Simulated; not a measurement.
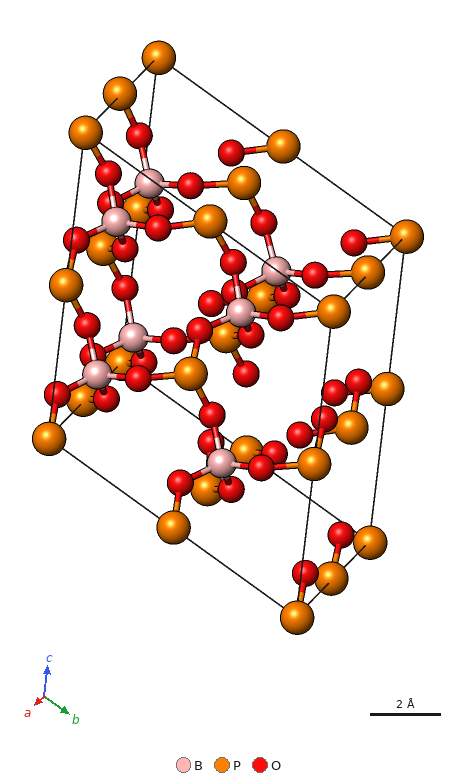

Fig. 1: The input geometry (ball-and-stick view of the cell of the calculation, seen slightly off an axis). Near neighbours in the crystal (not all of them lie inside the picture): B has 4 O at 1.46 to 1.50 Å; P has 4 O at 1.54 to 1.56 Å; O has 1 P at 1.55 Å; O has 1 B at 1.46 to 1.50 Å and 1 P at 1.54 to 1.56 Å.

Geometry relaxation of B$_{7}$P$_{8}$O$_{32}$ (charge +1) (part 1 of 3)

B$_{7}$P$_{8}$O$_{32}$ (defect cell, 47 atoms in the cell, total charge +1), computed with DFT PBE, scalar-relativistic, plane waves, PAW, spin-polarised.

The structure derives from a Materials Project entry. It belongs to a series of runs on one base structure; here: B vacancy (site d), charge +1, atoms relaxed at the host's cell, started again with a moment of 2 μB.

**Input**
```yaml
crystal:
  lattice:
    - [-8.8710709588, 0.0, 0.0]
    - [0.0, -8.8710709588, 0.0]
    - [4.4355354794, 4.4355354794, 6.7077189867]
  atoms:
    - { symbol: B, position: [0.8767582381, 0.6267582381, 0.2535164762] }
    - { symbol: B, position: [0.3732417619, 0.1232417619, 0.2464835238] }
    - { symbol: B, position: [0.3699813467, 0.6236961235, 0.7542812085] }
    - { symbol: B, position: [0.875, 0.125, 0.25] }
    - { symbol: B, position: [0.869414915, 0.6300186533, 0.7457187915] }
    - { symbol: B, position: [0.3763038765, 0.1157001382, 0.7457187915] }
    - { symbol: B, position: [0.8842998618, 0.130585085, 0.7542812085] }
    - { symbol: P, position: [0.5000187604, -0.0050095132, -0.0006657402] }
    - { symbol: P, position: [-0.0006845007, 0.0043437729, -0.0006657402] }
    - { symbol: P, position: [0.5048407439, 0.4964173603, 0.0016606002] }
    - { symbol: P, position: [0.5035826397, 0.0031801437, 0.4983393998] }
    - { symbol: P, position: [-0.0031801437, 0.5052432399, 0.0016606002] }
    - { symbol: P, position: [0.0050095132, 0.0006845007, 0.5006657402] }
    - { symbol: P, position: [0.4947567601, 0.4951592561, 0.4983393998] }
    - { symbol: P, position: [-0.0043437729, 0.4999812396, 0.5006657402] }
    - { symbol: O, position: [0.4480207816, 0.4758158375, 0.127795362], spin: 0.5 }
    - { symbol: O, position: [0.9308670756, 0.4948036422, 0.1249686333] }
    - { symbol: O, position: [0.4316332281, 0.995308398, 0.1254559865] }
    - { symbol: O, position: [0.4211955331, 0.4901497885, 0.6204345218] }
    - { symbol: O, position: [0.934224664, 0.9997106189, 0.125573961] }
    - { symbol: O, position: [0.9228117369, 0.4970782398, 0.6226163609] }
    - { symbol: O, position: [0.4448127571, 0.9958691409, 0.628113287] }
    - { symbol: O, position: [0.9455284899, 1.0048106971, 0.6355879089] }
    - { symbol: O, position: [0.3692227882, 0.0544715101, 0.8644120911] }
    - { symbol: O, position: [0.8744618789, 0.0771882631, 0.8773836391] }
    - { symbol: O, position: [0.367755854, 0.5551872429, 0.871886713] }
    - { symbol: O, position: [0.3698350089, 0.0691329244, 0.3750313667] }
    - { symbol: O, position: [0.8697152667, 0.5788044669, 0.8795654782] }
    - { symbol: O, position: [0.8741366579, 0.065775336, 0.374426039] }
    - { symbol: O, position: [0.3480204754, 0.5519792184, 0.372204638], spin: 0.5 }
    - { symbol: O, position: [0.8698524115, 0.5683667719, 0.3745440135] }
    - { symbol: O, position: [0.6833005298, 0.632244146, 0.628113287] }
    - { symbol: O, position: [0.190059419, 0.6307772118, 0.6355879089] }
    - { symbol: O, position: [0.6992389886, 0.1302847333, 0.6204345218] }
    - { symbol: O, position: [0.6941015577, 0.6301649911, 0.1249686333] }
    - { symbol: O, position: [0.199804624, 0.1255381211, 0.6226163609] }
    - { symbol: O, position: [0.1797745805, 0.6519795246, 0.127795362], spin: 0.5 }
    - { symbol: O, position: [0.691349297, 0.1258633421, 0.125573961] }
    - { symbol: O, position: [0.1938227584, 0.1301475885, 0.1254559865] }
    - { symbol: O, position: [0.5241841625, 0.8202254195, 0.372204638], spin: 0.5 }
    - { symbol: O, position: [0.004691602, 0.8061772416, 0.3745440135] }
    - { symbol: O, position: [0.5051963578, 0.3058984423, 0.3750313667] }
    - { symbol: O, position: [0.5029217602, 0.800195376, 0.8773836391] }
    - { symbol: O, position: [0.0002893811, 0.308650703, 0.374426039] }
    - { symbol: O, position: [-0.0048106971, 0.809940581, 0.8644120911] }
    - { symbol: O, position: [0.5098502115, 0.3007610114, 0.8795654782] }
    - { symbol: O, position: [0.0041308591, 0.3166994702, 0.871886713] }
  host:
    lattice:
      - [-2.2177677397, 2.2177677397, 3.3538594933]
      - [2.2177677397, -2.2177677397, 3.3538594933]
      - [2.2177677397, 2.2177677397, -3.3538594933]
    atoms:
      - { symbol: B, position: [0.25, 0.75, 0.5] }
      - { symbol: P, position: [0.0, 0.0, 0.0] }
      - { symbol: O, position: [0.2595349766, 0.3858044939, 0.391443388] }
      - { symbol: O, position: [0.6141955061, 0.0056388941, 0.8737304827] }
      - { symbol: O, position: [0.9943611059, 0.8680915886, 0.608556612] }
      - { symbol: O, position: [0.1319084114, 0.7404650234, 0.1262695173] }
total_charge: 1
basis:
  ecutwfc: 420
  xc_grid: 2
kpoints:
  mp_grid: { grid: [2, 2, 2], shift: [0.0, 0.0, 0.0] }
hamiltonian:
  xc: pbe
scf:
  occupations: { method: gaussian, width: 0.01 }
output:
  forces: true
  stress: false
  eigenvalues: true
  populations: true
  charged_corrections:
    defect_position: [0.375, 0.625, 0.25]
    epsilon: [[4.8402, 0.0, 0.0], [0.0, 4.8402, 0.0], [0.0, 0.0, 5.291]]
  write_density: true
  write_potential: true
  elf: true
  volumetric_format: npy
magnetization:
  spin_polarized: true
relax:
  adjacent_minimum: "off"
  f_tol: 0.025
  max_steps: 45
```

Launch command:
```bash
dft run input.yaml --threads 4 --pin off --max-ram 6144MiB --backend cpu --events-out ev --progress --plain --runs-dir out
```

**Output**
```
Engine: dft, x86_64-unknown-linux-gnu
Pseudopotentials: kind: paw
Pseudopotential: B, paw, valence charge 3, recommended cutoff 420 eV (normal), B.paw
Pseudopotential: P, paw, valence charge 5, recommended cutoff 420 eV (normal), P.paw
Pseudopotential: O, paw, valence charge 6, recommended cutoff 420 eV (normal), O.paw
Functional definition: PBE
  parameter kappa = 0.804
  parameter beta = 0.06672455060314922
  exchange = pbe_x(kappa = kappa, mu = beta*pi^2/3)
  correlation = pbe_c(beta = beta)
Crystal: 47 atoms, lattice volume = 527.870 Å³
Basis set: ecut = 420 eV, 10299 PW (Γ), exchange–correlation on 120×120×128 points (8 copies of the dense FFT grid, shifted against one another)
Bands: 174, of which v1, the nominal top of the filled ones, is band 126 counted from 1 (125 counted from 0)
Symmetry: 4 space group operations
Space group: I-4 (ITA 82), of the structure as read, at distance tolerance 8.1e-5 Å
Magnetic group: BNS 82.39 (UNI 699), of the structure as read, at distance tolerance 8.1e-5 Å
k-points: 4 of 8
Non-local potential: B, projectors of the file, l = 0: 2, l = 1: 2, l = 2: 1
Non-local potential: P, projectors of the file, l = 0: 2, l = 1: 2, l = 2: 2
Non-local potential: O, projectors of the file, l = 0: 2, l = 1: 2, l = 2: 1
PAW form: soft (Blöchl's): semilocal exchange-correlation on the pseudo side does not see the compensation charge
PAW one-centre angular grid: B, 110 points (default); XC on 64 Gauss nodes
PAW one-centre angular grid: P, 110 points (default); XC on 64 Gauss nodes
PAW one-centre angular grid: O, 110 points (default); XC on 64 Gauss nodes
Initial density: superposition of atomic densities (chi_scale 0.1, normalization cell, long waves kept (reshape's long-wave potential 0.19 eV rms))
Starting moments: Σ|m| = 2 μB on 4 of 47 sites
Initial wavefunctions: pseudopotential atomic-orbital guess
Functional: x = pbe(κ = 0.804, μ = 0.2195149727645171), c = pbe(β = 0.06672455060314922)
SCF iter   1: F=—  HF=-25336.960777 eV  |F-HF|=—  |Δ(HF+E_count)|=         —  Δρ=6.77e-2 (↑6.77e-2 ↓6.74e-2)  dr2=7.55e1  dr2_m=1.36e0  M=4.000 μB ∫|m|=4.009 μB  β_m=1.00  ethr=3.10e-3  ⟨swp⟩=7.0  Hψ=6267  notcnv=0  defer=189
preconditioner: auto → Resta (q_TF=auto, 2.412 Å⁻¹)  ε∞=3.0  [insulator: Δε(μ)=0.016 eV  Ē_g=18.352 eV  σ=0.010 eV  W_gap=0.73  n_scr=120 (ndim 8)  ℏωp=25.7 eV  f_vac=0.076  D(μ)=34.13/eV (n_scr^D=346)  ε∞_Penn≈3.0]
spin=Collinear: Resta preconditioning applied to the charge; magnetization (m = ρ↑ − ρ↓) channel mixes plain (no charge-response kernel on spin).
SCF iter   2: F=—  HF=-25319.784300 eV  |F-HF|=—  |Δ(HF+E_count)|=    1.72e1  Δρ=3.45e-2 (↑3.21e-2 ↓3.45e-2)  dr2=1.63e1  dr2_m=2.80e-1  M=4.000 μB ∫|m|=4.135 μB  β_m=0.30  ethr=3.10e-3  ⟨swp⟩=3.0  Hψ=2652  notcnv=0  defer=331
SCF iter   3: F=—  HF=-25316.429934 eV  |F-HF|=—  |Δ(HF+E_count)|=    3.35e0  Δρ=1.79e-2 (↑1.57e-2 ↓1.79e-2)  dr2=2.29e0  dr2_m=1.58e-1  M=4.000 μB ∫|m|=4.163 μB  β_m=0.30  ethr=3.10e-3  ⟨swp⟩=2.6  Hψ=2419  notcnv=0  defer=339
SCF iter   4: F=—  HF=-25316.391740 eV  |F-HF|=—  |Δ(HF+E_count)|=   3.82e-2  Δρ=8.67e-3 (↑8.05e-3 ↓8.67e-3)  dr2=5.27e-1  dr2_m=7.41e-2  M=4.000 μB ∫|m|=4.174 μB  β_m=1.00  ethr=9.10e-4  ⟨swp⟩=2.9  Hψ=1128  notcnv=0  defer=339
SCF iter   5: F=—  HF=-25316.494006 eV  |F-HF|=—  |Δ(HF+E_count)|=   1.02e-1  Δρ=2.85e-3 (↑1.74e-3 ↓2.85e-3)  dr2=5.51e-2  dr2_m=1.04e-2  M=4.000 μB ∫|m|=4.237 μB  β_m=0.30  ethr=2.09e-4  ⟨swp⟩=4.0  Hψ=2062  notcnv=0  defer=339
SCF iter   6: F=—  HF=-25316.529722 eV  |F-HF|=—  |Δ(HF+E_count)|=   3.57e-2  Δρ=1.49e-3 (↑1.39e-3 ↓1.49e-3)  dr2=1.68e-2  dr2_m=3.87e-3  M=4.000 μB ∫|m|=4.243 μB  β_m=1.00  ethr=2.19e-5  ⟨swp⟩=3.4  Hψ=1998  notcnv=0  defer=339
SCF iter   7: F=—  HF=-25316.553442 eV  |F-HF|=—  |Δ(HF+E_count)|=   2.37e-2  Δρ=8.40e-4 (↑6.37e-4 ↓8.40e-4)  dr2=4.31e-3  dr2_m=6.39e-4  M=4.000 μB ∫|m|=4.262 μB  β_m=0.30  ethr=6.66e-6  ⟨swp⟩=2.9  Hψ=1942  notcnv=0  defer=339
SCF iter   8: F=—  HF=-25316.565240 eV  |F-HF|=—  |Δ(HF+E_count)|=   1.18e-2  Δρ=3.89e-4 (↑2.97e-4 ↓3.89e-4)  dr2=5.13e-4  dr2_m=4.19e-4  M=4.000 μB ∫|m|=4.265 μB  β_m=1.00  ethr=1.71e-6  ⟨swp⟩=2.5  Hψ=1924  notcnv=0  defer=339
SCF iter   9: F=—  HF=-25316.569585 eV  |F-HF|=—  |Δ(HF+E_count)|=   4.35e-3  Δρ=2.70e-4 (↑1.31e-4 ↓2.70e-4)  dr2=4.73e-4  dr2_m=9.33e-5  M=4.000 μB ∫|m|=4.272 μB  β_m=1.00  ethr=2.04e-7  ⟨swp⟩=2.0  Hψ=1966  notcnv=0  defer=339
SCF iter  10: F=—  HF=-25316.572147 eV  |F-HF|=—  |Δ(HF+E_count)|=   2.56e-3  Δρ=1.03e-4 (↑8.08e-5 ↓1.03e-4)  dr2=6.81e-5  dr2_m=1.92e-5  M=4.000 μB ∫|m|=4.275 μB  β_m=0.30  ethr=1.88e-7  ⟨swp⟩=2.1  Hψ=1859  notcnv=0  defer=339
SCF iter  11: F=—  HF=-25316.573660 eV  |F-HF|=—  |Δ(HF+E_count)|=   1.51e-3  Δρ=1.30e-4 (↑4.67e-5 ↓1.30e-4)  dr2=4.80e-5  dr2_m=2.95e-5  M=4.000 μB ∫|m|=4.276 μB  β_m=0.30  ethr=6.20e-9  ⟨swp⟩=26.8  Hψ=18640  notcnv=0
Mixer restart at iter 11: flushing history
spin-set hold released at iteration 11 (site moments contracting): the magnetisation degrees of freedom join the quasi-Newton model from the next iteration; the mixer history was flushed
SCF iter  12: F=—  HF=-25316.574434 eV  |F-HF|=—  |Δ(HF+E_count)|=   7.74e-4  Δρ=1.31e-4 (↑4.33e-5 ↓1.31e-4)  dr2=3.86e-5  dr2_m=3.02e-5  M=4.000 μB ∫|m|=4.277 μB  β_m=0.65  ethr=1.91e-8  ⟨swp⟩=2.0  Hψ=1872  notcnv=0
SCF iter  13: F=—  HF=-25316.575273 eV  |F-HF|=—  |Δ(HF+E_count)|=   8.39e-4  Δρ=7.64e-5 (↑2.31e-5 ↓7.64e-5)  dr2=2.43e-5  dr2_m=9.32e-6  M=4.000 μB ∫|m|=4.280 μB  β_m=0.82  ethr=1.53e-8  ⟨swp⟩=2.9  Hψ=2329  notcnv=0
SCF iter  14: F=—  HF=-25316.575282 eV  |F-HF|=—  |Δ(HF+E_count)|=   9.56e-6  Δρ=6.87e-5 (↑2.54e-5 ↓6.87e-5)  dr2=4.79e-5  dr2_m=3.59e-6  M=4.000 μB ∫|m|=4.281 μB  β_m=0.70  ethr=6.20e-9  ⟨swp⟩=16.6  Hψ=12408  notcnv=0
SCF iter  15: F=-25316.575276 eV  HF=-25316.575277 eV  |F-HF|=8.42e-7  |Δ(HF+E_count)|=   5.26e-6  Δρ=1.69e-5 (↑6.42e-6 ↓1.69e-5)  dr2=1.47e-6  dr2_m=3.38e-7  M=4.000 μB ∫|m|=4.281 μB  ethr=6.20e-9  ⟨swp⟩=12.6  Hψ=11350  notcnv=0
SCF 1 converged in 15 iterations: F = -25316.575276 eV  dr2 = 1.47e-6
  greatest PAW one-centre occupation: 0.887 electrons in one spin orbital (limit 2), on the O atom at site 39 (counted from 0), in its partial waves of l = 0
relax step   1: F+E_penalty+E_count = -25316.57527624 eV  Δ(F+E_penalty+E_count) = +0.000e0 eV  max|allowed force component| = 2.159e-2 eV/Å  Δτ_max = 0.0000 Å  (15 SCF iters, dr2 threshold 1.56e-5 eV, accepted)
Initial density: handed on by an earlier stage of this run
Starting moments: Σ|m| = 2 μB on 4 of 47 sites; this step starts from the density that it was given
Initial wavefunctions: those handed on with the density
iter 1 solved again at ethr=5.83e-10 eV; its pass at ethr=3.10e-3 eV (dr2=1.47e-6 eV) is discarded
SCF iter   1: F=—  HF=-25316.575277 eV  |F-HF|=—  |Δ(HF+E_count)|=         —  Δρ=1.69e-5 (↑6.43e-6 ↓1.69e-5)  dr2=1.47e-6  dr2_m=3.38e-7  M=4.000 μB ∫|m|=4.281 μB  β_m=0.30  ethr=5.83e-10  ⟨swp⟩=1.0  Hψ=3280  notcnv=0
preconditioner: auto → Resta (q_TF=auto, 2.412 Å⁻¹)  ε∞=3.2  [insulator: Δε(μ)=0.191 eV  Ē_g=17.436 eV  σ=0.010 eV  W_gap=1.00  n_scr=120 (ndim 8)  ℏωp=25.7 eV  f_vac=0.149  D(μ)=0.00/eV (n_scr^D=0)  ε∞_Penn≈3.2]
spin=Collinear: Resta preconditioning applied to the charge; magnetization (m = ρ↑ − ρ↓) channel mixes plain (no charge-response kernel on spin).
SCF iter   2: F=—  HF=-25316.575277 eV  |F-HF|=—  |Δ(HF+E_count)|=   1.34e-7  Δρ=1.03e-5 (↑3.01e-6 ↓1.03e-5)  dr2=2.61e-7  dr2_m=1.73e-7  M=4.000 μB ∫|m|=4.281 μB  β_m=0.39  ethr=5.83e-10  ⟨swp⟩=2.0  Hψ=1605  notcnv=0
SCF iter   3: F=—  HF=-25316.575277 eV  |F-HF|=—  |Δ(HF+E_count)|=   7.69e-8  Δρ=7.49e-6 (↑2.18e-6 ↓7.49e-6)  dr2=1.39e-7  dr2_m=9.28e-8  M=4.000 μB ∫|m|=4.281 μB  β_m=0.62  ethr=3.97e-11  ⟨swp⟩=10.0  Hψ=8860  notcnv=0
SCF iter   4: F=—  HF=-25316.575277 eV  |F-HF|=—  |Δ(HF+E_count)|=   9.01e-8  Δρ=4.27e-6 (↑1.59e-6 ↓4.27e-6)  dr2=1.23e-7  dr2_m=1.99e-8  M=4.000 μB ∫|m|=4.281 μB  β_m=0.57  ethr=3.97e-11  ⟨swp⟩=9.0  Hψ=7993  notcnv=0
SCF iter   5: F=-25316.575277 eV  HF=-25316.575277 eV  |F-HF|=2.04e-10  |Δ(HF+E_count)|=   3.07e-9  Δρ=6.90e-7 (↑3.75e-7 ↓6.90e-7)  dr2=2.40e-9  dr2_m=6.11e-10  M=4.000 μB ∫|m|=4.281 μB  ethr=3.97e-11  ⟨swp⟩=7.6  Hψ=8507  notcnv=0
SCF 2 converged in 5 iterations: F = -25316.575277 eV  dr2 = 2.40e-9
  greatest PAW one-centre occupation: 0.887 electrons in one spin orbital (limit 2), on the O atom at site 36 (counted from 0), in its partial waves of l = 0
relax step   2: F+E_penalty+E_count = -25316.57527712 eV  Δ(F+E_penalty+E_count) = -8.725e-7 eV  max|allowed force component| = 2.158e-2 eV/Å  Δτ_max = 0.0000 Å  (5 SCF iters, accepted)
```

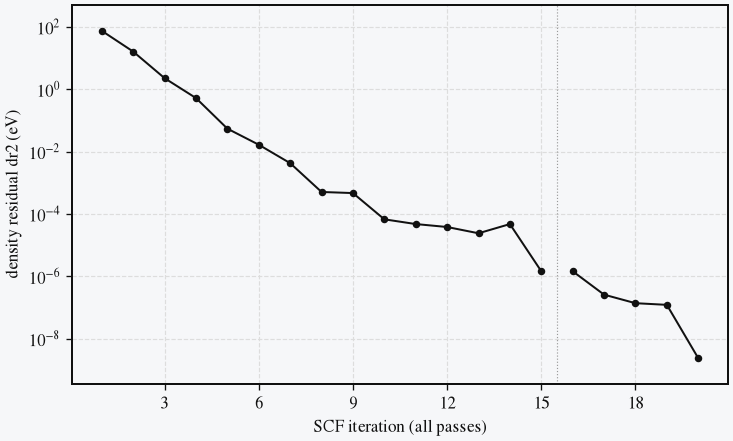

Fig. 2: Convergence of the self-consistent field: density residual dr2 against the SCF iteration. The dotted lines part the SCF passes of the relaxation: geometry steps, rejected trials and re-solves on a re-selected basis. The passes take 15 and 5 iterations.

```
SCF converged after 5 iterations
Magnetization: 4.0000 μB (128.0000 up, 124.0000 down)
Absolute magnetization: 4.2824 μB (∫|ρ↑−ρ↓|, with the PAW one-centre terms)
Spin contamination: 0.0120 ħ² per cell (⟨S²⟩ above its minimum at these occupations)
```

The PBE relaxation behind this (47 atoms in its input) took 29 s of wall time on 4 threads of Intel Xeon 6975P-C (Granite Rapids), with a peak memory of 2.1 GiB. The machine was shared, so the time is rough. The program was a development build.
